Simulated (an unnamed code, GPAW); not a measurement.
# Zr3ScN (model structure): what the settings do to the optical spectrum, part 2 of 2

How far do the settings move the optical read-outs of Zr3ScN (model structure)? The cell was made here by substitution or stacking, whether or not such a phase is known. It was built so: All Al replaced by Sc and Ti replaced by Zr in the Pm-3m structure of Ti3AlN. The cell is first relaxed with the unnamed code.

GPAW 26.7.0; DFT, LDA, plane-wave PAW (GPAW data sets), scalar-relativistic, RPA, optical limit.

So far. Step 3 (Ground state): There are states at the Fermi level within the smearing, so the occupations stay smeared and the carriers get a Drude term.

### 8. A changed input

In this try the input is made faulty on purpose, to show what that does.

df.py

```python
from gpaw.response.df import DielectricFunction

df = DielectricFunction('full.gpw', frequencies={'type': 'nonlinear', 'domega0': 0.03, 'omega2': 8},
                        ecut=30,
                        eta=2.0,
                        nbands=57,
                        rate=0.05,
                        txt='df.txt')
for direction in ['x']:
    df.get_dielectric_function(xc='RPA', direction=direction, filename=f'df_{direction}.csv')
```

Command:

```
$ OMP_NUM_THREADS=1 python df.py
```

What it wrote:

```text
Using integrator: PointIntegrator
NonLinearFrequencyDescriptor(from 0.000 to 67.765 eV, 502 points)
Nonperiodic BCs:  [False False False]
Using integrator: PointIntegrator
NonLinearFrequencyDescriptor(from 0.000 to 67.765 eV, 502 points)
Nonperiodic BCs:  [False False False]
Using integrator: PointIntegrator

Calculating chi0 body with:
    Ground state adapter containing:
    Number of spins: 1
    Number of kpoints: 512
    Number of irreducible kpoints: 35
    Number of completely occupied states: 23
    Number of partially occupied states: 30

    Linear response parametrization:
    q_c: [0.0, 0.0, 0.0]
    Number of frequency points: 502
    Planewave cutoff: 30.0
    Number of bands: 57
    Number of planewaves: 27
    Broadening (eta): 2.0

Integrating chi0 body.

Symmetries of q_c:
    Direct symmetries (Uq -> q): 48
    Indirect symmetries (TUq -> q): 0
In total 48 allowed symmetries.

35 groups of equivalent kpoints. 93.1640625% reduction.

Integral kind: spectral function

Calculating chi0 optical extensions with:
    Ground state adapter containing:
    Number of spins: 1
    Number of kpoints: 512
    Number of irreducible kpoints: 35
    Number of completely occupied states: 23
    Number of partially occupied states: 30

    Linear response parametrization:
    Number of frequency points: 502
    Planewave cutoff: 30.0
    Number of bands: 57
    Number of planewaves: 27
    Broadening (eta): 2.0
Integrating chi0 head and wings.

Symmetries of q_c:
    Direct symmetries (Uq -> q): 48
    Indirect symmetries (TUq -> q): 0
In total 48 allowed symmetries.

35 groups of equivalent kpoints. 93.1640625% reduction.

Integral kind: spectral function wings

Calculating drude chi0 with:
    Number of frequency points:502
    Plasma frequency decay rate: 0.05 eV

    Ground state adapter containing:
    Number of spins: 1
    Number of kpoints: 512
    Number of irreducible kpoints: 35
    Number of completely occupied states: 23
    Number of partially occupied states: 30

Symmetries of q_c:
    Direct symmetries (Uq -> q): 48
    Indirect symmetries (TUq -> q): 0
In total 48 allowed symmetries.

35 groups of equivalent kpoints. 93.1640625% reduction.

Integral kind: intraband
Plasma frequency:
[[4.35-0.j 0.  +0.j 0.  +0.j]
 [0.  +0.j 4.35-0.j 0.  +0.j]
 [0.  +0.j 0.  +0.j 4.35-0.j]]
```

The run finished. A setting was moved off its sound value on purpose, so it serves as a test and not as the result.

The fault put into the input: a broadening of electronvolts.

The cure is to go back to the base run's input.

The Im ε has structure finer than the step of the table below, so its rows give means over 1 eV, whole bins alone (the curve runs from 0.305 to 15.7 eV). Peaks (eV: height): sound run 1.8: 25.4, 2.9: 19.6.

The runs together. Im ε against photon energy; means over each step:

```
photon energy (eV)  sound run  this run
                 1       33.0      9.19
                 2       17.1      8.19
                 3       15.7      7.83
                 4       8.57      6.77
                 5       6.13      5.64
                 6       5.01      4.74
                 7       4.28      4.05
                 8       4.29      3.49
                 9       3.22      2.96
                10       2.28      2.47
                11       1.65      2.06
                12       1.43      1.75
                13       1.62      1.51
                14       1.24      1.29
                15      0.909      1.08
```

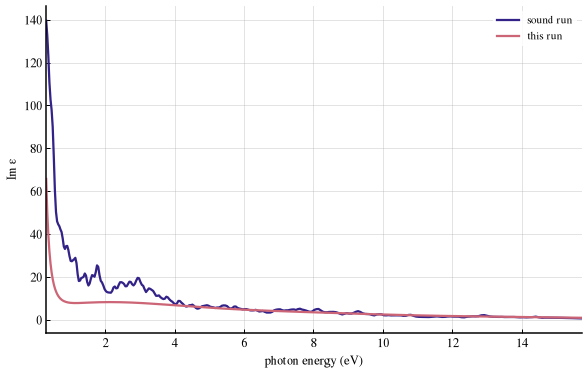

Im ε, plotted against photon energy.

### 9. Local-field cutoff, 20 eV

Local fields come from the short-wavelength part of the response; the cutoff sets how many plane waves describe it.

df.py: that of step 8 with these lines changed.

```diff
@@ -3,4 +3,4 @@
 df = DielectricFunction('full.gpw', frequencies={'type': 'nonlinear', 'domega0': 0.03, 'omega2': 8},
-                        ecut=30,
-                        eta=2.0,
+                        ecut=20,
+                        eta=0.05,
                         nbands=57,
```

Command:

```
$ OMP_NUM_THREADS=1 python df.py
```

What it wrote:

```text
Using integrator: PointIntegrator
NonLinearFrequencyDescriptor(from 0.000 to 67.765 eV, 502 points)
Nonperiodic BCs:  [False False False]
Using integrator: PointIntegrator
NonLinearFrequencyDescriptor(from 0.000 to 67.765 eV, 502 points)
Nonperiodic BCs:  [False False False]
Using integrator: PointIntegrator

Calculating chi0 body with:
    Ground state adapter containing:
    Number of spins: 1
    Number of kpoints: 512
    Number of irreducible kpoints: 35
    Number of completely occupied states: 23
    Number of partially occupied states: 30

[...]
Integral kind: spectral function wings

Calculating drude chi0 with:
    Number of frequency points:502
    Plasma frequency decay rate: 0.05 eV

    Ground state adapter containing:
    Number of spins: 1
    Number of kpoints: 512
    Number of irreducible kpoints: 35
    Number of completely occupied states: 23
    Number of partially occupied states: 30

Symmetries of q_c:
    Direct symmetries (Uq -> q): 48
    Indirect symmetries (TUq -> q): 0
In total 48 allowed symmetries.

35 groups of equivalent kpoints. 93.1640625% reduction.

Integral kind: intraband
Plasma frequency:
[[4.35-0.j 0.  +0.j 0.  +0.j]
 [0.  +0.j 4.35-0.j 0.  +0.j]
 [0.  +0.j 0.  +0.j 4.35-0.j]]
```

The local-field cutoff is low, so local fields may not be converged.

The Im ε has structure finer than the step of the table below, so its rows give means over 1 eV, whole bins alone (the curve runs from 0.305 to 15.7 eV). Peaks (eV: height): base run 1.8: 25.4, 2.9: 19.6; local-field cutoff, 20 eV 1.8: 25.4, 2.9: 19.6.

The runs together. Im ε against photon energy; means over each step:

```
photon energy (eV)  base run  local-field cutoff, 20 eV
                 1      33.0                       33.0
                 2      17.1                       17.1
                 3      15.7                       15.7
                 4      8.57                       8.47
                 5      6.13                       6.05
                 6      5.01                       4.97
                 7      4.28                       4.26
                 8      4.29                       4.26
                 9      3.22                       3.22
                10      2.28                       2.26
                11      1.65                       1.62
                12      1.43                       1.41
                13      1.62                       1.60
                14      1.24                       1.23
                15     0.909                      0.872
```

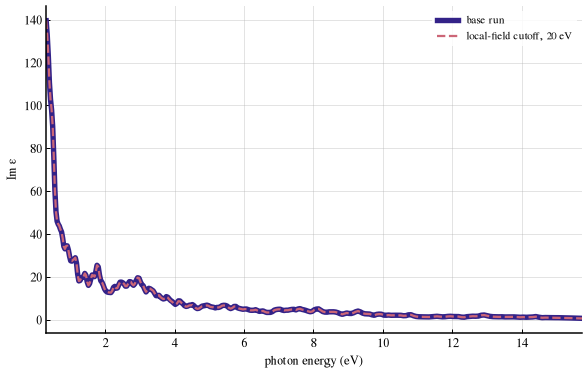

Im ε, plotted against photon energy.

### 10. What came out

In words: The carriers' damping of 0.05 eV is typed, not computed; it shapes the response at the lowest energies. The curves end at 16 eV, about where the summed bands run out. In this version of GPAW the matrix elements of the optical limit are incomplete, which can lower ε − 1 by up to a tenth where first-row anions or d states rule, and shift it by more in d metals. GPAW's carrier term has the form −ωp²/(ω + i·rate)², which damps like twice the rate and fails at low energy, so the curves leave the lowest energies out. In the base run the sum runs over mesh points 0.18 Å⁻¹ apart with no interpolation, so peaks are partly noise of the mesh, and the Drude plasma energy, a sum over the Fermi surface, isn't converged.

[Machine, clock and banner lines and Python warnings are left out of the logs.]

[Logs are printed without paths, hosts, clocks, repeated set-up lines and the standing remarks that a program may print on its own settings, such as how far it seeks lower states.]

[Hosts, paths, dates, database ids (printed as entryN), source tags and the programs' standing remarks are cut or masked in the printed files.]
